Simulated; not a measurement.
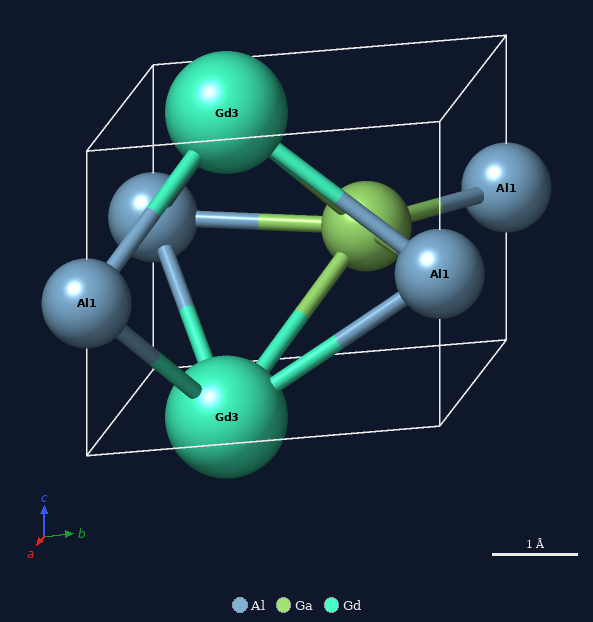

Figure 1. The structure as given in the input (ball-and-stick view of the cell of the calculation, seen slightly off an axis; atoms are numbered from 1 in the order of the input). An atom can appear more than once, as a periodic image. Near neighbours in the periodic cell (some may lie outside the picture): Al has 3 Ga at 2.57 Å and 6 Gd at 3.17 Å; Ga has 3 Al at 2.57 Å and 6 Gd at 3.17 Å; Gd has 6 Al at 3.17 Å and 6 Ga at 3.17 Å.

## Single-point calculation of GdAlGa

GdAlGa (P-6m2, 3 atoms in the cell), computed with DFT LDA+U, scalar-relativistic, plane waves, PAW, Ueff = 7 eV on Gd f, spin-polarised.

The structure derives from a Materials Project entry. Figures and captions count atoms from 1; the log counts them from 0 in places.

## Input
```yaml
crystal:
  lattice:
    - [4.4499258688, 0.0, 0.0]
    - [-2.2249629344, 3.8537488473, 0.0]
    - [0.0, 0.0, 3.7144838622]
  atoms:
    - { symbol: Al, position: [0.0, 0.0, 0.5] }
    - { symbol: Ga, position: [0.3333333333, 0.6666666667, 0.5] }
    - { symbol: Gd, position: [0.6666666667, 0.3333333333, 0.0], spin: 7.0 }
basis:
  ecutwfc: 420
  ecutrho_ratio: 4
kpoints:
  mp_grid: { grid: [8, 8, 8] }
hamiltonian:
  xc: lda
  hubbard: { sites: [{ species: Gd, l: f, u_eff: 7.0 }] }
scf:
  occupations: { method: gaussian, width: 0.05 }
  lower_state_search: "off"
output:
  forces: true
  stress: true
  eigenvalues: true
  populations: true
  hubbard: { sites: [{ species: Gd, l: f }] }
magnetization:
  spin_polarized: true
checkpoint:
  read: start.run
  write: ck
  compress: false
  write_wavefunctions: false
  write_every: 100000
```

Run on 4 threads of Arm Neoverse V1, 24 GiB of memory available, shared host.

Launched with:
```bash
dft run input.yaml --threads 4 --pin off --max-ram 9216MiB --backend cpu --events-out ev --progress --plain --runs-dir out
```

## Log
```
Al: projections on atomic orbitals take those of the free atom [Ne] 3s2 3p1, of charge +0.00 (hamiltonian.pseudopotentials.projection_atoms); the dataset's partial waves leave at most 3.3e-8 of an orbital's norm unspanned inside its sphere
Ga: projections on atomic orbitals take those of the free atom [Ar] 3d10 4s2 4p1, of charge +0.00 (hamiltonian.pseudopotentials.projection_atoms); the dataset's partial waves leave at most 1.1e-6 of an orbital's norm unspanned inside its sphere
Gd: projections on atomic orbitals take those of the free atom [Kr 4d10] 4f7 5s2 5p6 5d1 6s2, of charge +0.00 (hamiltonian.pseudopotentials.projection_atoms); the dataset's partial waves leave at most 2.5e-4 of an orbital's norm unspanned inside its sphere
Engine: dft, aarch64-unknown-linux-gnu
Pseudopotentials: kind: paw
Pseudopotential: Al, paw, valence charge 3, recommended cutoff 420 eV (normal), Al.paw
Pseudopotential: Ga, paw, valence charge 13, recommended cutoff 420 eV (normal), Ga.paw
Pseudopotential: Gd, paw, valence charge 18, recommended cutoff 420 eV (normal), Gd.paw
Functional definition: SPW92
  exchange = slater_x
  correlation = pw_c
Crystal: 3 atoms, lattice volume = 63.699 Å³
Basis set: ecut = 420 eV, 1267 PW (Γ)
Bands: 25, of which v1, the nominal top of the filled ones, is band 17 counted from 1 (16 counted from 0)
Symmetry: 12 space group operations
Space group: P-6m2 (ITA 187), of the structure as read, at distance tolerance 4.0e-5 Å
Magnetic group: BNS 187.209 (UNI 1439), of the structure as read, at distance tolerance 4.0e-5 Å
k-points: 50 of 512 (time reversal used)
Non-local potential: Al, projectors of the file, l = 0: 2, l = 1: 2, l = 2: 1
Non-local potential: Ga, projectors of the file, l = 0: 2, l = 1: 2, l = 2: 3, l = 3: 1
Non-local potential: Gd, projectors of the file, l = 0: 3, l = 1: 2, l = 2: 2, l = 3: 3
PAW form: soft (Blöchl's): semilocal exchange-correlation on the pseudo side does not see the compensation charge
PAW frozen core: Al, regenerated for the run's functional, and the local potential with it (the file was generated under x = pbe(κ = 0.804, μ = 0.2195149727645171), c = pbe(β = 0.06672455060314922))
PAW frozen core: Ga, regenerated for the run's functional, and the local potential with it (the file was generated under x = pbe(κ = 0.804, μ = 0.2195149727645171), c = pbe(β = 0.06672455060314922))
PAW frozen core: Gd, regenerated for the run's functional, and the local potential with it (the file was generated under x = pbe(κ = 0.804, μ = 0.2195149727645171), c = pbe(β = 0.06672455060314922))
PAW one-centre angular grid: Al, 110 points (default); XC on 64 Gauss nodes
PAW one-centre angular grid: Ga, 590 points (default); XC on 64 Gauss nodes
PAW one-centre angular grid: Gd, 590 points (default); XC on 64 Gauss nodes
Initial density: read from a saved state, or passed on in memory by an earlier SCF of this step, an earlier step, the calling program or the single point that the run made first
Stability of the state it starts from, as read at its close in the collinear treatment: not read negative (Ritz values of 1 − χ₀K, real part plus size of imaginary part, from 0.85 to 1.1, by its mixing steps under the symmetry group of the SCF that read it); its run was given moments
Starting moments: Σ|m| = 7 μB on 1 of 3 sites; this step starts from the density that it was given
Initial wavefunctions: pseudopotential atomic-orbital guess
Functional: x = slater, c = lda
iter 1 solved again at ethr=8.65e-6 eV; its pass at ethr=3.10e-3 eV (dr2=2.94e-3 eV) is discarded
SCF iter   1: F=—  HF=-13348.301866 eV  |F-HF|=—  |Δ(HF+E_count)|=         —  Δρ=1.46e-3 (↑5.81e-4 ↓1.46e-3)  dr2=3.04e-3  dr2_m=3.30e-4  M=7.219 μB ∫|m|=7.304 μB  β_m=0.30  ethr=8.65e-6  ⟨swp⟩=2.0  Hψ=15262  notcnv=0
preconditioner: auto → Kerker (q_TF=auto, 2.457 Å⁻¹)  [metal: Δε(μ)=0.019 eV  Ē_g=14.507 eV  σ=0.050 eV  W_gap=0.22  n_scr=20 (ndim 8)  ℏωp=26.3 eV  f_vac=0.000  D(μ)=1.85/eV (n_scr^D=8)]
spin=Collinear: Kerker preconditioning applied to the charge; magnetization (m = ρ↑ − ρ↓) channel mixes plain (no charge-response kernel on spin).
SCF iter   2: F=—  HF=-13348.301913 eV  |F-HF|=—  |Δ(HF+E_count)|=   4.68e-5  Δρ=1.13e-3 (↑4.34e-4 ↓1.13e-3)  dr2=1.97e-3  dr2_m=1.92e-4  M=7.220 μB ∫|m|=7.303 μB  β_m=0.61  ethr=8.65e-6  ⟨swp⟩=1.0  Hψ=2504  notcnv=0
SCF iter   3: F=—  HF=-13348.301835 eV  |F-HF|=—  |Δ(HF+E_count)|=   7.84e-5  Δρ=1.19e-4 (↑1.19e-4 ↓1.12e-4)  dr2=5.99e-5  dr2_m=7.52e-7  M=7.223 μB ∫|m|=7.299 μB  β_m=0.71  ethr=5.79e-6  ⟨swp⟩=1.7  Hψ=3514  notcnv=0
SCF iter   4: F=—  HF=-13348.301813 eV  |F-HF|=—  |Δ(HF+E_count)|=   2.15e-5  Δρ=6.42e-5 (↑6.42e-5 ↓5.03e-5)  dr2=8.91e-6  dr2_m=4.80e-7  M=7.224 μB ∫|m|=7.299 μB  β_m=0.70  ethr=1.76e-7  ⟨swp⟩=2.1  Hψ=3888  notcnv=0
SCF iter   5: F=—  HF=-13348.301811 eV  |F-HF|=—  |Δ(HF+E_count)|=   2.18e-6  Δρ=1.87e-5 (↑1.82e-5 ↓1.87e-5)  dr2=8.22e-7  dr2_m=6.43e-8  M=7.224 μB ∫|m|=7.299 μB  β_m=0.78  ethr=2.62e-8  ⟨swp⟩=2.0  Hψ=3946  notcnv=0
SCF iter   6: F=—  HF=-13348.301811 eV  |F-HF|=—  |Δ(HF+E_count)|=   4.24e-8  Δρ=9.50e-6 (↑9.50e-6 ↓9.50e-6)  dr2=1.67e-7  dr2_m=6.91e-9  M=7.224 μB ∫|m|=7.299 μB  β_m=0.74  ethr=2.42e-9  ⟨swp⟩=2.2  Hψ=3920  notcnv=0
iter 7 met the thresholds in force, and the SCF goes on: an eigenvalue changes by 0.60 meV, over its tolerance of 0.50 meV (output.eigenvalues, Limitations)
SCF iter   7: F=-13348.301811 eV  HF=-13348.301811 eV  |F-HF|=3.13e-8  |Δ(HF+E_count)|=   5.72e-8  Δρ=4.38e-6 (↑4.13e-6 ↓4.38e-6)  dr2=2.66e-8  dr2_m=1.58e-9  M=7.224 μB ∫|m|=7.299 μB  β_m=0.70  ethr=2.94e-10  ⟨swp⟩=5.8  Hψ=10377  notcnv=0
SCF iter   8: F=-13348.301811 eV  HF=-13348.301811 eV  |F-HF|=3.49e-10  |Δ(HF+E_count)|=   1.04e-8  Δρ=1.10e-6 (↑1.10e-6 ↓1.10e-6)  dr2=2.81e-9  dr2_m=3.67e-11  M=7.224 μB ∫|m|=7.299 μB  ethr=7.82e-11  ⟨swp⟩=2.0  Hψ=8159  notcnv=0
SCF 1 converged in 8 iterations: F = -13348.301811 eV  dr2 = 2.81e-9
  greatest PAW one-centre occupation: 0.997 electrons in one spin orbital (limit 2), on the Gd atom at site 2 (counted from 0), in its partial waves of l = 0
SCF converged after 8 iterations
an eigenvalue changed by more than its tolerance at an iteration that met the thresholds in force, so the SCF went on 1 time: the last check found none over its tolerance
Magnetization: 7.2240 μB (20.6120 up, 13.3880 down)
Absolute magnetization: 7.2975 μB (∫|ρ↑−ρ↓|, with the PAW one-centre terms)
Spin contamination: 0.0143 ħ² per cell (⟨S²⟩ above its minimum at these occupations)
Per-site moments (μB) at R_I (Å): [(-0.010476944799968115, 1.0597809330127717), (-0.013035525171175106, 1.0597809330127717), (7.12172505953523, 1.3076940303245965)]
Free energy (F): -13348.301811 eV
Harris-Foulkes:  -13348.301811 eV  (|F-HF|=3.49e-10)
Internal energy: -13348.299475 eV  (E = F + TS)
E sigma→0 (E₀):  -13348.300643 eV
Entropy (-TS):   -0.002335 eV (-0.778 meV/atom)
Fermi energy:    10.899999 eV
--- Per-component energies (eV) ---
  E_band       = -82.894559
  E_kinetic    = 545.009815
  E_local      = -4173.969584  (includes V_loc(G=0)·N_el)
  E_nonlocal   = 726.495529
  E_hartree    = 1853.313560
  E_xc         = -341.387066
  E_vxc        = -342.779763  (∫ρ·V_xc dr)
  E_hubbard    = 0.061224  (on-site DFT+U / exact-exchange correction)
  E_vhub       = -24.407376  (the Hubbard potential's part of the band-sum identity)
  E_paw        = -8597.454505  (= ΣΔE_a)
  E_vpaw       = -519.869675  (= ΣTr[D̂ρ^β])
  E_aug_tail   = -0.000125  (compensation charges beyond the density's cutoff)
  E_ewald      = -3363.431552
  E_core_change = 3.063230  (= ΣΔE_core)
  E_smearing   = -0.002335  (= −TS)
  E_closure    = 0.000000  (closes the sum)
  Σ components = -13348.301811   (vs F -13348.301811, Δ=0.00e0)
--- Forces (eV/Å), atoms counted from 1 ---
  atom   1  Al     0.00000000     0.00000000     0.00000000
  atom   2  Ga    -0.00000000     0.00000000     0.00000000
  atom   3  Gd     0.00000000     0.00000000     0.00000000
  max |Σ_I F_I| component: 2.89e-19 eV/Å
--- Stress (GPa, compression-positive) ---
       -5.785209       0.000000       0.000000
        0.000000      -5.785209       0.000000
        0.000000       0.000000      -4.475266
  P = ⅓ Tr σ = -5.3486 GPa (-53.486 kbar)
--- Band table (eV; the first three rows and the last of 100) ---
  k-point 0 ↑: bands = ["-34.2888", "-11.6686", "-11.6686", "-11.5482", "-3.8098", "-3.8072", "-3.8072", "-3.7742", "-3.7742", "1.6483", "2.4004", "2.4099", "2.4099", "2.4263", "2.4263", "2.4431", "2.4541", "9.0589", "9.0589", "10.2239", "11.1211", "12.5802", "13.7400", "13.7400", "13.8114"]
  k-point 1 ↑: bands = ["-34.2867", "-11.6635", "-11.6635", "-11.5960", "-3.8087", "-3.8087", "-3.8038", "-3.7753", "-3.7753", "1.8287", "2.4024", "2.4169", "2.4169", "2.4223", "2.4223", "2.4433", "2.4494", "9.2210", "9.2210", "9.8437", "11.2886", "12.3580", "12.3837", "12.3837", "15.2781"]
  k-point 2 ↑: bands = ["-34.2815", "-11.7091", "-11.6511", "-11.6511", "-3.8119", "-3.8119", "-3.7891", "-3.7785", "-3.7785", "2.2603", "2.4057", "2.4126", "2.4126", "2.4341", "2.4341", "2.4437", "2.5135", "8.5560", "9.6956", "9.6956", "11.3238", "11.3238", "11.7728", "13.0336", "14.3681"]
  k-point 49 ↓: bands = ["-31.2931", "-9.6699", "-9.4891", "-9.4626", "-3.8141", "-3.7985", "-3.7912", "-3.7737", "-3.7600", "4.4785", "5.8297", "9.0937", "9.4525", "9.5769", "13.1902", "13.4849", "14.2230", "14.4011", "14.4884", "14.5333", "14.5357", "14.5681", "14.8131", "15.4731", "15.7002"]
Occupation matrices written to [file]
--- Löwdin populations: 3 sites ---
  site symbol       q [e]    m [muB]
     0     Al      2.8964    -0.0181
     1     Ga     13.4045    -0.0246
     2     Gd     17.6477     7.2684
  spilling = 0.001513 (of n_electrons = 34.000000)
--- Occupation matrices: 1 shell (run DFT+U table (all-electron-ortho-atomic); ε = 1.89e-5) ---
  Gd2 f_4F: site group D3h (-6m2)
  Gd2 f_4F up     Tr n = 6.9955  λ = 0.999 0.999 0.999 0.999 1.000 1.000 1.000  [2× z(x2-y2) 0.50 E''(1.00) | z3 1.00 A2''(1.00) | y(3x2-y2) 1.00 A1'(1.00) | 2× xz2 0.50 E'(1.00) | x(x2-3y2) 1.00 A2'(1.00)]
  Gd2 f_4F dn     Tr n = 0.0130  λ = 0.001 0.001 0.002 0.002 0.002 0.002 0.002  [z3 1.00 A2''(1.00) | x(x2-3y2) 1.00 A2'(1.00) | y(3x2-y2) 1.00 A1'(1.00) | 2× z(x2-y2) 0.50 E''(1.00) | 2× xz2 0.50 E'(1.00)]
  Tr n, λ and their labels are of the run-group-symmetrised matrices; stabiliser: 12 of 24 elements of G0×{1,Θ} (closed), max defect 1.9e-15 at τ = 4.0e-6
```

## File populations.tsv
```
# site	symbol	l	j	q_up	q_dn
# orbitals = lowdin
# n_electrons = 34.000000
# spilling = 0.001513
# projection_atom_Al: [Ne] 3s2 3p1
# projection_atom_Ga: [Ar] 3d10 4s2 4p1
# projection_atom_Gd: [Kr 4d10] 4f7 5s2 5p6 5d1 6s2
0	Al	0_3S	-	0.393493	0.407913
0	Al	1_3P	-	1.045672	1.049315
1	Ga	0_4S	-	0.532298	0.547128
1	Ga	1_4P	-	1.168073	1.178415
1	Ga	2_3D	-	4.989576	4.988988
2	Gd	0_5S	-	0.970009	0.973568
2	Gd	0_6S	-	0.164751	0.151769
2	Gd	1_5P	-	2.985600	2.977662
2	Gd	2_5D	-	1.340571	1.070604
2	Gd	3_4F	-	6.997128	0.016023
```

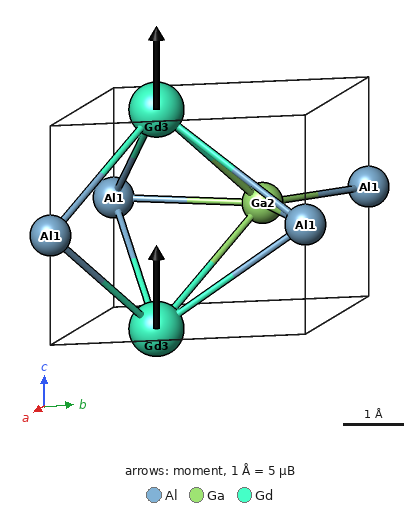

Figure 2. Magnetic moments of the sites as black arrows (ball-and-stick view of the cell of the calculation, seen slightly off an axis; atoms are numbered from 1 in the order of the input); small moments hardly show. The run is collinear, so the axis drawn is arbitrary. Site moments: Gd3 (7.12 μB). They are counted near the atoms and needn't add up to the moment of the cell.

## Key numbers

- outcome: converged
- space group (tolerance 0.01 Å): P-6m2 (187)
- electrons treated: 34
- free energy: −13348.3018 eV
- Fermi energy: 10.900 eV
- gap on the k-point mesh: none (metallic)
- net moment of the cell: 7.22 μB
- integrated absolute moment: 7.30 μB
- pressure: −5.35 GPa
- largest force (length of the vector): under 0.001 eV/Å
- wall time: 9.4 s (CPU time 29 s)
- peak memory: 0.57 GiB

## Remarks

DFT+U on an f shell has many self-consistent states, and spin–orbit coupling is left out here. The cell is under a tension of 5.3 GPa at this level, so it is not at its equilibrium volume.
